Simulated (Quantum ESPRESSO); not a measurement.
# Monolayer H-MoSe2: surface electronic structure, part 3 of 5

Wanted: the bands by layer, the work function or ionisation potential, and valence spectra of monolayer H-MoSe2.

From the literature, measured:
- Band energy, valence band maximum at K minus that at Gamma: 0.44 eV (micro-ARPES; exfoliated monolayer, graphene cap, graphite support; 110 K; Monolayer on graphite with graphene cap; analyzer energy resolution about 50 meV). “Determination of band offsets, hybridization, and exciton binding in 2D semiconductor heterostructures”, 2017, pmc:5298850.
- Spin–orbit splitting, valence band splitting at K: 180 meV (ARPES (earlier work); monolayer MoSe2; rounded literature value quoted for comparison). Quoted in “Electronic Structure, Surface Doping, and Optical Response in Epitaxial WSe2 Thin Films”, 2016, arxiv:1603.06308.
- Band energy, top valence band at Gamma relative to Fermi level: -1.91 eV (ARPES, 70 eV photons; MBE-grown monolayer, no potassium doping; 40 K; Relative to Fermi level, which depends on doping and substrate; only differences between band energies compare with an ideal-crystal calculation). “Direct observation of the transition from indirect to direct bandgap in atomically thin epitaxial MoSe2”, 2014, arxiv:1401.3386.

Quantum ESPRESSO 7.5; DFT, PBEsol, plane waves, ultrasoft GBRV pseudopotentials, scalar-relativistic (the session's first sound run).

So far, gap on the k-mesh (eV): step 2 (relaxing the atoms) 1.50; step 3 (self-consistent run) 1.50.

**5. Bands by layer**

The bands are solved at chosen points on the fixed potential, and their plane-wave coefficients give each state's share by layer.

bands.in

```
&control
  calculation = 'bands'
  prefix = 'pes'
  outdir = './tmp'
  pseudo_dir = './pp'
  verbosity = 'high'
/
&system
  ibrav = 0
  nat = 3
  ntyp = 2
  ecutwfc = 40.0
  ecutrho = 200.0
  occupations = 'smearing'
  nbnd = 21
  smearing = 'fd'
  degauss = 0.00147
/
&electrons
  conv_thr = 1.8e-08
  mixing_beta = 0.3
  electron_maxstep = 120
  mixing_mode = 'local-TF'
  diago_full_acc = .true.
/
ATOMIC_SPECIES
Se 78.9710 se_pbesol_v1.uspp.F.UPF
Mo 95.9500 mo_pbesol_v1.uspp.F.UPF
CELL_PARAMETERS angstrom
 3.292001890 0.000000000 0.000000000
 -1.646000940 2.850955940 0.000000000
 0.000000000 0.000000000 18.225536390
ATOMIC_POSITIONS crystal
Se 0.000000000 0.000000000 0.590462890
Mo 0.333333330 0.666666670 0.499942800
Se 0.000000000 0.000000000 0.409416980
K_POINTS crystal
48
 0.33333333 0.33333333 0.00000000 1
 0.31666667 0.31666667 0.00000000 1
 0.30000000 0.30000000 0.00000000 1
 0.28333333 0.28333333 0.00000000 1
 0.26666667 0.26666667 0.00000000 1
 0.25000000 0.25000000 0.00000000 1
 ! [... 40 more points ...]
 0.36666667 0.26666667 0.00000000 1
 0.35000000 0.30000000 0.00000000 1
```

The run is started by

```sh
> OMP_NUM_THREADS=1 mpirun -n 4 pw.x -nk 4 -in bands.in > bands.out
```

Log:

```text
[banner, memory and clock lines left out]
Program PWSCF v.7.5 starts

          URL

     Atomic positions and unit cell read from directory:
     ./tmp/pes.save/

     Message from routine setup:
     using ibrav=0 with symmetry is DISCOURAGED, use correct ibrav instead

     G-vector sticks info

     bravais-lattice index     =            0
     lattice parameter (alat)  =       6.2210  a.u.
     unit-cell volume          =    1154.3234 (a.u.)^3
     number of atoms/cell      =            3
     number of atomic types    =            2
     number of electrons       =        26.00
     number of Kohn-Sham states=           21
     kinetic-energy cutoff     =      40.0000  Ry
     charge density cutoff     =     200.0000  Ry
     Exchange-correlation= SLA  PW   PSX  PSC
                           (   1   4  10   8   0   0   0)

     celldm(1)=   6.220982  celldm(2)=   0.000000  celldm(3)=   0.000000
     celldm(4)=   0.000000  celldm(5)=   0.000000  celldm(6)=   0.000000

     crystal axes: (cart. coord. in units of alat)
               a(1) = (   1.000000   0.000000   0.000000 )
               a(2) = (  -0.500000   0.866025   0.000000 )
               a(3) = (   0.000000   0.000000   5.536308 )

     reciprocal axes: (cart. coord. in units 2 pi/alat)
               b(1) = (  1.000000  0.577351 -0.000000 )
               b(2) = (  0.000000  1.154701  0.000000 )
               b(3) = (  0.000000 -0.000000  0.180626 )

     PseudoPot. # 1 for Se read from file:
     ./pp/se_pbesol_v1.uspp.F.UPF
     Pseudo is Ultrasoft + core correction, Zval =  6.0
     Generated by new atomic code, or converted to UPF format
     Using radial grid of  877 points,  6 beta functions with:
                l(1) =   0
                l(2) =   0
                l(3) =   1
                l(4) =   1
                l(5) =   2
                l(6) =   2
     Q(r) pseudized with  8 coefficients,  rinner =    1.300   1.300   1.300
                                                       1.300   1.300

     PseudoPot. # 2 for Mo read from file:
     ./pp/mo_pbesol_v1.uspp.F.UPF
     Pseudo is Ultrasoft + core correction, Zval = 14.0
     Generated by new atomic code, or converted to UPF format
     Using radial grid of  889 points,  6 beta functions with:
                l(1) =   0
                l(2) =   0
                l(3) =   1
                l(4) =   1
                l(5) =   2
                l(6) =   2
     Q(r) pseudized with  6 coefficients,  rinner =    1.000   1.000   1.000
                                                       1.000   1.000

     atomic species   valence    mass     pseudopotential
     Se                6.00    78.97100     Se( 1.00)
     Mo               14.00    95.95000     Mo( 1.00)

      6 Sym. Ops. (no inversion) found

                                    s                        frac. trans.

      isym =  1     identity

 cryst.   s( 1) = (     1          0          0      )
                  (     0          1          0      )
                  (     0          0          1      )

 cart.    s( 1) = (  1.0000000 -0.0000000  0.0000000 )
                  (  0.0000000  1.0000000  0.0000000 )
                  (  0.0000000  0.0000000  1.0000000 )

      isym =  2     120 deg rotation - cryst. axis [0,0,1]

 cryst.   s( 2) = (     0          1          0      )
                  (    -1         -1          0      )
                  (     0          0          1      )

 cart.    s( 2) = ( -0.5000000 -0.8660258  0.0000000 )
                  (  0.8660250 -0.5000000  0.0000000 )
                  (  0.0000000  0.0000000  1.0000000 )

      isym =  3     120 deg rotation - cryst. axis [0,0,-1]

 cryst.   s( 3) = (    -1         -1          0      )
                  (     1          0          0      )
                  (     0          0          1      )

 cart.    s( 3) = ( -0.5000000  0.8660258  0.0000000 )
                  ( -0.8660250 -0.5000000  0.0000000 )
                  (  0.0000000  0.0000000  1.0000000 )

      isym =  4     inv. 180 deg rotation - cart. axis [1,0,0]

 cryst.   s( 4) = (    -1          0          0      )
                  (     1          1          0      )
                  (     0          0          1      )

 cart.    s( 4) = ( -1.0000000  0.0000000  0.0000000 )
                  (  0.0000000  1.0000000  0.0000000 )
                  (  0.0000000  0.0000000  1.0000000 )

      isym =  5     inv. 180 deg rotation - cryst. axis [0,1,0]

 cryst.   s( 5) = (     1          1          0      )
                  (     0         -1          0      )
                  (     0          0          1      )

 cart.    s( 5) = (  0.5000000  0.8660258  0.0000000 )
                  (  0.8660250 -0.5000000  0.0000000 )
                  (  0.0000000  0.0000000  1.0000000 )

      isym =  6     inv. 180 deg rotation - cryst. axis [1,1,0]

 cryst.   s( 6) = (     0         -1          0      )
                  (    -1          0          0      )
                  (     0          0          1      )

 cart.    s( 6) = (  0.5000000 -0.8660258  0.0000000 )
                  ( -0.8660250 -0.5000000  0.0000000 )
                  (  0.0000000  0.0000000  1.0000000 )

   Cartesian axes

     site n.     atom                  positions (alat units)
         1        Se     tau(   1) = (   0.0000000   0.0000000   3.2689844  )
         2        Mo     tau(   2) = (  -0.0000000   0.5773500   2.7678373  )
         3        Se     tau(   3) = (   0.0000000   0.0000000   2.2666585  )

   Crystallographic axes

     site n.     atom                  positions (cryst. coord.)
         1        Se     tau(   1) = (  0.0000000  0.0000000  0.5904629  )
         2        Mo     tau(   2) = (  0.3333333  0.6666667  0.4999428  )
         3        Se     tau(   3) = (  0.0000000  0.0000000  0.4094170  )

     number of k points=    48  Fermi-Dirac smearing, width (Ry)=  0.0015
                       cart. coord. in units 2pi/alat
        k(    1) = (   0.3333333   0.5773505   0.0000000), wk =   0.0416667
        k(    2) = (   0.3166667   0.5484830   0.0000000), wk =   0.0416667
        k(    3) = (   0.3000000   0.5196155   0.0000000), wk =   0.0416667
        k(    4) = (   0.2833333   0.4907480   0.0000000), wk =   0.0416667
        k(    5) = (   0.2666667   0.4618804   0.0000000), wk =   0.0416667
        k(    6) = (   0.2500000   0.4330129   0.0000000), wk =   0.0416667
        k(    7) = (   0.2333333   0.4041454   0.0000000), wk =   0.0416667
        k(    8) = (   0.2166667   0.3752779   0.0000000), wk =   0.0416667
        k(    9) = (   0.2000000   0.3464103   0.0000000), wk =   0.0416667
        k(   10) = (   0.1833333   0.3175428   0.0000000), wk =   0.0416667
        k(   11) = (   0.1666667   0.2886753   0.0000000), wk =   0.0416667
        k(   12) = (   0.1500000   0.2598077   0.0000000), wk =   0.0416667
        k(   13) = (   0.1333333   0.2309402   0.0000000), wk =   0.0416667
        k(   14) = (   0.1166667   0.2020727   0.0000000), wk =   0.0416667
        k(   15) = (   0.1000000   0.1732052   0.0000000), wk =   0.0416667
        k(   16) = (   0.0833333   0.1443376   0.0000000), wk =   0.0416667
[...]
cryst. coord.
[...]
k(   41) = (   0.4666667   0.0666667   0.0000000), wk =   0.0416667
        k(   42) = (   0.4500000   0.1000000   0.0000000), wk =   0.0416667
        k(   43) = (   0.4333333   0.1333333   0.0000000), wk =   0.0416667
        k(   44) = (   0.4166667   0.1666667   0.0000000), wk =   0.0416667
        k(   45) = (   0.4000000   0.2000000   0.0000000), wk =   0.0416667
        k(   46) = (   0.3833333   0.2333333   0.0000000), wk =   0.0416667
        k(   47) = (   0.3666667   0.2666667   0.0000000), wk =   0.0416667
        k(   48) = (   0.3500000   0.3000000   0.0000000), wk =   0.0416667

     Dense  grid:    54893 G-vectors     FFT dimensions: (  30,  30, 160)

     Smooth grid:    39535 G-vectors     FFT dimensions: (  25,  25, 144)

     Dynamical RAM for                 wfc:       1.58 MB

     Dynamical RAM for     wfc (w. buffer):       1.58 MB

     Dynamical RAM for           str. fact:       1.68 MB

     Dynamical RAM for           local pot:       0.00 MB

     Dynamical RAM for          nlocal pot:       4.06 MB

     Dynamical RAM for                qrad:       2.27 MB

     Dynamical RAM for          rho,v,vnew:       5.81 MB

     Dynamical RAM for           G-vectors:       3.44 MB

     Dynamical RAM for          h,s,v(r/c):       0.08 MB

     Dynamical RAM for          <psi|beta>:       0.02 MB

     Dynamical RAM for                 psi:       3.16 MB

     Dynamical RAM for                hpsi:       3.16 MB

     Dynamical RAM for                spsi:       3.16 MB

     Dynamical RAM for      wfcinit/wfcrot:       3.17 MB

     Dynamical RAM for           addusdens:      39.99 MB

     The potential is recalculated from file :
     ./tmp/pes.save/charge-density

     negative rho (up, down):  2.479E-03 0.000E+00
     Starting wfcs are   21 randomized atomic wfcs

     Band Structure Calculation
     Davidson diagonalization with overlap

     Computing kpt #:     1  of    12 on this pool

     Computing kpt #:     2  of    12 on this pool

     Computing kpt #:     3  of    12 on this pool

     Computing kpt #:     4  of    12 on this pool

     Computing kpt #:     5  of    12 on this pool

     Computing kpt #:     6  of    12 on this pool

     Computing kpt #:     7  of    12 on this pool

     Computing kpt #:     8  of    12 on this pool

     Computing kpt #:     9  of    12 on this pool

     Computing kpt #:    10  of    12 on this pool

     Computing kpt #:    11  of    12 on this pool

     Computing kpt #:    12  of    12 on this pool

     ethr =  6.92E-11,  avg # of iterations = 70.8

     End of band structure calculation

          k = 0.3333 0.5774 0.0000 (  4926 PWs)   bands (ev):

   -60.6059 -34.8368 -34.8030 -34.7574 -12.1447 -12.0424  -5.0622  -4.5130
    -3.9763  -3.3442  -2.8825  -2.0085   0.0790   1.5781   2.7326   3.2763
     4.6099   6.6866   6.9550   9.0682   9.8722

          k = 0.3167 0.5485 0.0000 (  4916 PWs)   bands (ev):

   -60.6060 -34.8407 -34.7977 -34.7576 -12.1550 -12.0484  -5.0466  -4.5938
    -3.8780  -3.3331  -2.8968  -1.9844   0.0528   1.6095   2.7447   3.2381
     4.5922   6.6249   7.0799   9.0028   9.7075

          k = 0.3000 0.5196 0.0000 (  4912 PWs)   bands (ev):

   -60.6063 -34.8473 -34.7865 -34.7584 -12.1881 -12.0674  -4.9966  -4.7317
    -3.6875  -3.3000  -2.9368  -1.9129  -0.0216   1.6957   2.7727   3.1238
     4.5445   6.6020   7.2922   8.8251   9.3274

          k = 0.2833 0.4907 0.0000 (  4902 PWs)   bands (ev):

   -60.6069 -34.8523 -34.7734 -34.7598 -12.2464 -12.1000  -4.9088  -4.8449
    -3.5235  -3.2109  -2.9908  -1.8044  -0.1271   1.8117   2.8031   2.9486
     4.4781   6.6687   7.5224   8.5818   8.9047

          k = 0.2667 0.4619 0.0000 (  4922 PWs)   bands (ev):

   -60.6078 -34.8542 -34.7619 -34.7598 -12.3306 -12.1463  -4.9121  -4.7819
    -3.4595  -3.0447  -3.0208  -1.6720  -0.2425   1.9246   2.7423   2.8220
     4.4059   6.8089   7.7259   8.3039   8.5262

          k = 0.2500 0.4330 0.0000 (  4932 PWs)   bands (ev):

   -60.6090 -34.8525 -34.7646 -34.7461 -12.4394 -12.2051  -4.9289  -4.6164
    -3.4621  -3.0873  -2.7781  -1.5271  -0.3510   1.9977   2.5468   2.8170
     4.3400   6.9902   7.7547   8.0059   8.3089

          k = 0.2333 0.4041 0.0000 (  4926 PWs)   bands (ev):

   -60.6104 -34.8469 -34.7679 -34.7327 -12.5699 -12.2748  -4.8985  -4.4149
    -3.4994  -3.1107  -2.5246  -1.3789  -0.4430   1.9878   2.4175   2.7810
     4.2866   7.1176   7.6062   7.6964   8.1783

          k = 0.2167 0.3753 0.0000 (  4936 PWs)   bands (ev):

   -60.6121 -34.8375 -34.7719 -34.7198 -12.7177 -12.3533  -4.8288  -4.1819
    -3.5605  -3.1087  -2.2761  -1.2347  -0.5169   1.8977   2.3712   2.7154
     4.2438   6.9633   7.3834   7.6668   7.9708

          k = 0.2000 0.3464 0.0000 (  4948 PWs)   bands (ev):

[...]
4.2024   6.6646   7.0744   7.5838   8.0336

          k = 0.1833 0.3175 0.0000 (  4944 PWs)   bands (ev):

[...]
4.1512   6.3556   6.7752   7.3236   8.2975

          k = 0.1667 0.2887 0.0000 (  4932 PWs)   bands (ev):

[...]
4.0809   6.0617   6.4906   7.0620   8.4658

          k = 0.1500 0.2598 0.0000 (  4930 PWs)   bands (ev):

[...]
3.9874   5.7898   6.2242   6.8153   8.2617

          k = 0.1333 0.2309 0.0000 (  4928 PWs)   bands (ev):

[...]
3.8711   5.5428   5.9789   6.5870   8.0608

          k = 0.1167 0.2021 0.0000 (  4927 PWs)   bands (ev):

[...]
3.7369   5.3218   5.7574   6.3778   7.8708

          k = 0.1000 0.1732 0.0000 (  4929 PWs)   bands (ev):

[...]
3.5925   5.1275   5.5618   6.1869   7.6974

          k = 0.0833 0.1443 0.0000 (  4929 PWs)   bands (ev):

[...]
3.4471   4.9598   5.3937   6.0122   7.4209

[...]
k = 0.4667 0.3464 0.0000 (  4932 PWs)   bands (ev):

[...]
4.0265   5.6443   7.8349   7.8790   8.3356

          k = 0.4500 0.3753 0.0000 (  4944 PWs)   bands (ev):

[...]
3.9512   5.7319   8.0909   8.2316   8.4860

          k = 0.4333 0.4041 0.0000 (  4946 PWs)   bands (ev):

[...]
4.0509   5.8394   8.3874   8.3909   8.9380

          k = 0.4167 0.4330 0.0000 (  4942 PWs)   bands (ev):

[...]
4.1837   5.9629   8.5000   8.6365   8.8433

          k = 0.4000 0.4619 0.0000 (  4936 PWs)   bands (ev):

   -60.6071 -34.8710 -34.7601 -34.7527 -12.2495 -12.1085  -5.1418  -4.9091
    -3.6688  -2.9488  -2.6139  -1.8243  -0.1256   1.8780   2.8912   3.0464
     4.3185   6.1010   8.2978   8.6195   9.0012

          k = 0.3833 0.4907 0.0000 (  4904 PWs)   bands (ev):

   -60.6066 -34.8611 -34.7688 -34.7591 -12.2106 -12.0835  -4.9657  -4.9636
    -3.6680  -2.9617  -2.9416  -1.8785  -0.0643   1.7790   2.9001   3.0296
     4.4390   6.2530   7.8510   8.7531   9.2657

          k = 0.3667 0.5196 0.0000 (  4900 PWs)   bands (ev):

   -60.6062 -34.8507 -34.7843 -34.7582 -12.1771 -12.0623  -5.0130  -4.7783
    -3.7314  -3.2149  -2.9194  -1.9381   0.0012   1.6821   2.8018   3.1530
     4.5325   6.4169   7.4453   8.8924   9.5236

          k = 0.3500 0.5485 0.0000 (  4900 PWs)   bands (ev):

   -60.6060 -34.8413 -34.7972 -34.7576 -12.1536 -12.0478  -5.0487  -4.6019
    -3.8802  -3.3236  -2.8943  -1.9878   0.0561   1.6073   2.7484   3.2422
     4.5906   6.5840   7.1163   9.0138   9.7540

     XML data file, pseudopotentials, collected wavefunctions

                                        0.00s GPU  (     848 calls)
```

It took 26 s on 4 MPI ranks of Arm Neoverse V2, shared host.

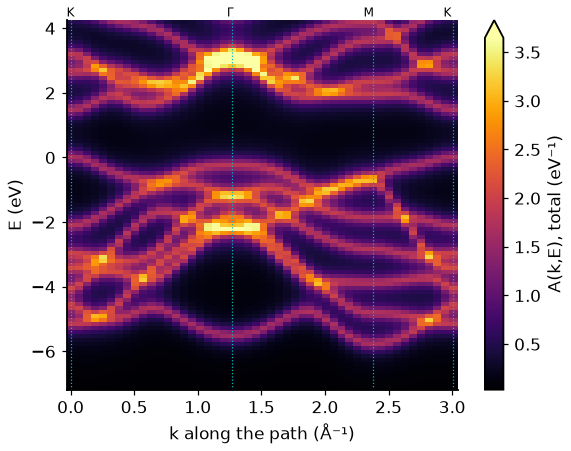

A(k,E), total over k along the path and E. Zero: valence-band maximum.

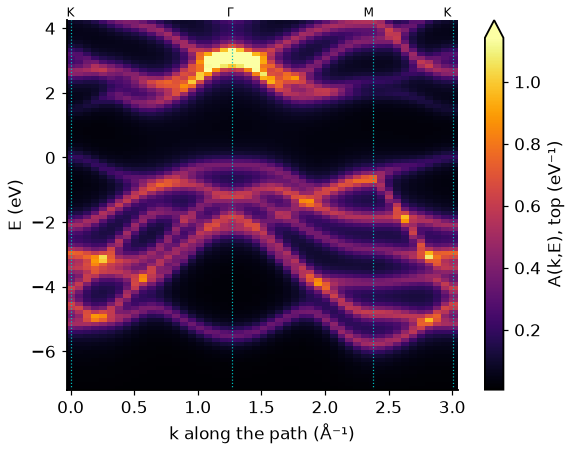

A(k,E), top over k along the path and E. Zero: valence-band maximum.

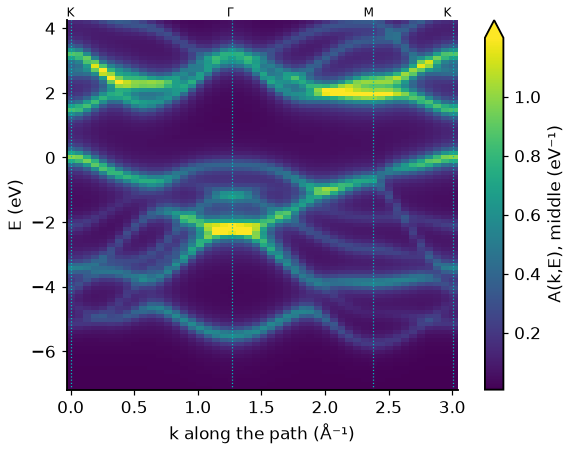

A(k,E), middle over k along the path and E. Zero: valence-band maximum.

Peaks of A(k,E) at the labelled points: for each region the eleven nearest the zero at most, each over 6 % of that point's highest, and the highest may be left out; weight and spread sum the levels within three half widths or 0.3 eV, so near peaks share levels. Peaks of the spectral function, the first 40 of 78 rows:

```tsv
point	weight on	E (eV)	A (1/eV)	weight near the peak	rms spread of levels (eV)
K	total	-5.12	1.879	2	0.275
K	total	-4.58	2.057	3	0.443
K	total	-4.06	2.059	2	0.268
K	total	-3.42	2.102	2	0.231
K	total	-2.98	2.028	2	0.231
K	total	-2.08	1.763	1	0
K	total	0	1.674	1	0
K	total	1.5	1.71	1	0
K	total	2.66	1.866	2	0.272
K	total	3.2	1.853	2	0.272
K	top	-5.12	0.51	0.593	0.273
K	top	-4.58	0.656	0.89	0.43
K	top	-4.06	0.613	0.627	0.268
K	top	-3.4	0.571	0.652	0.224
K	top	-2.96	0.757	0.652	0.224
K	top	-2.08	0.498	0.28	0
K	top	0	0.192	0.11	0
K	top	1.5	0.109	0.053	0
K	top	2.66	0.484	0.421	0.256
K	top	3.18	0.286	0.421	0.256
K	middle	-5.14	0.189	0.154	0.259
K	middle	-4.58	0.147	0.29	0.488
K	middle	-4.04	0.285	0.189	0.239
K	middle	-3.42	0.526	0.322	0.098
K	middle	-2.08	0.233	0.129	0
K	middle	0	0.984	0.603	0
K	middle	1.5	0.854	0.511	0
K	middle	2.68	0.463	0.718	0.246
K	middle	3.2	0.878	0.718	0.246
Γ	total	-5.5	1.623	1	0
Γ	total	-2.18	3.678	3	0.181
Γ	total	-1.86	2.633	3	0.181
Γ	total	-1.18	3.534	2	0
Γ	total	-0.24	1.822	1	0
Γ	total	3	4.422	4	0.142
Γ	total	3.18	4.434	4	0.142
Γ	top	-5.5	0.343	0.212	0
Γ	top	-2.16	0.509	0.549	0.189
Γ	top	-1.82	0.65	0.549	0.189
Γ	top	-1.18	0.641	0.352	0
```

States with weight above 0.08 nearest the zero at K of the zone, within the window kept, -5.8 to 4.3 eV (levels that the program groups as degenerate share a row):

```tsv
E (eV)	weight, total	weight, top	weight, middle
-5.14	1.00	0.26	0.10
-4.59	1.00	0.33	0.05
-4.06	1.00	0.30	0.14
-3.42	1.00	0.25	0.31
-2.96	1.00	0.41	0.01
-2.09	1.00	0.28	0.13
0.00	1.00	0.11	0.60
1.50	1.00	0.05	0.51
2.65	1.00	0.28	0.21
3.20	1.00	0.14	0.51
```

States with weight above 0.08 nearest the zero at Γ of the zone, within the window kept, -5.8 to 4.3 eV (levels that the program groups as degenerate share a row):

```tsv
E (eV)	weight, total	weight, top	weight, middle
-5.50	1.00	0.21	0.36
-2.20	2.00	0.23	0.98
-1.82	1.00	0.32	0.04
-1.18	2.00	0.35	0.40
-0.24	1.00	0.21	0.21
2.94	2.00	0.62	0.23
3.23	2.00	0.70	0.39
```

States with weight above 0.08 nearest the zero at M of the zone, within the window kept, -5.8 to 4.3 eV (levels that the program groups as degenerate share a row):

```tsv
E (eV)	weight, total	weight, top	weight, middle
-4.82	1.00	0.35	0.05
-3.88	1.00	0.22	0.33
-2.82	1.00	0.22	0.15
-1.86	1.00	0.31	0.10
-0.71	1.00	0.17	0.34
-0.65	1.00	0.34	0.09
1.95	1.00	0.06	0.72
2.38	1.00	0.10	0.50
3.62	1.00	0.22	0.17
4.18	1.00	0.31	0.18
```

(Continued in part 4 of 5.)

[Logs are printed without paths, hosts, clocks, repeated set-up lines and the standing remarks that a program may print on its own settings, such as how far it seeks lower states.]

[Hosts, paths, dates, database ids (printed as entryN), source tags and the programs' standing remarks are cut or masked in the printed files.]

[Maps of the electrostatic potential energy from the unnamed code leave out the sawtooth potential of an applied field or a dipole correction, so their vacuum need not be flat; work functions include it.]
